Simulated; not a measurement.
# Which axis? Three views of GeS

GeS (space group Pnma, No. 62), with a = 10.657 Å, b = 3.682 Å and c = 4.356 Å. This is the relaxed structure, by PBE with D3(BJ) dispersion.

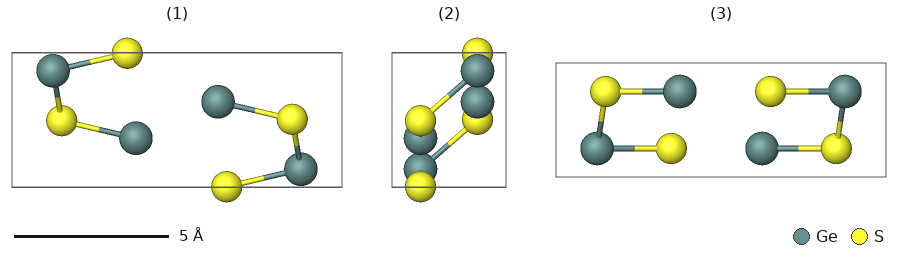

**Panel (1) looks down which axis?** Down b: its outline is spanned by a and c (10.66 by 4.36 Å), which the scale bar confirms.

**Panel (2) looks down which axis?** Down a: its outline is spanned by b and c (3.68 by 4.36 Å), which the scale bar confirms.

**Panel (3) looks down which axis?** Down c: its outline is spanned by a and b (10.66 by 3.68 Å), which the scale bar confirms.

The run (cell relaxation, PBE+D3(BJ), GeS, 8 atoms, k-mesh 6×12×12, cutoff 420 eV) took 63 s on 8 threads of Arm Neoverse V2, shared host.
